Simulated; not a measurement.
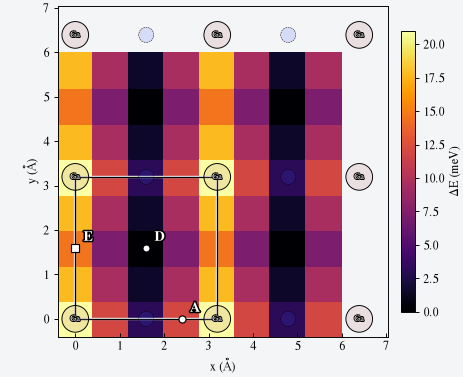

CO on a GaN(100) slab cut from the F-43m phase, its upper half relaxed before the scan (24 atoms of substrate and one adsorbate in a 2 × 2 cell). CO (O end down) is moved over the surface cell at a fixed height above a rigid substrate; the origin of the map has the adsorbate above Ga21; the height is held at 3.50 Å. Places are given modulo a cell vector. The map is drawn in real space over the plane of the surface. Grid: 4 × 4 points; 9 points were computed and 7 follow by symmetry. Places are given in fractions of the 1 × 1 surface cell. Energies: meV, counted from the lowest grid point. At a fixed height the lowest place need not be the adsorption site. These are results of an electronic-structure code, DFT PBE+D3(BJ), scalar-relativistic, plane waves, PAW, not measurements. Settings: cutoff 420 eV, k-mesh 4×4×1, gaussian smearing 0.05 eV, no spin polarisation.

Drawn: one coloured cell a grid point, labelled circles for the atoms of the top layer and small ones for the second layer, the outline of one cell of the 2 × 2 shown, lettered points.

Is E the lowest point of the computed grid?

Answer. No. E lies 14.6 meV above the lowest grid point, which is at a fourfold hollow over a third-layer Ga atom, (2/4, 2/4) of the cell vectors.

Rank the lettered points by energy, lowest first.

Answer. D (0.0 meV), A (11.9 meV), E (14.6 meV).

PAW datasets: the set soft_1.

The run behind this (26 atoms in its input) needed 10 min (wall time) on 4 threads of Arm Neoverse V2. The command was `dft run input.yaml --threads 4 --pin off --max-ram 12288MiB --backend cpu --events-out ev --progress --plain --runs-dir out`. The host was shared with other jobs. The program was a development build.
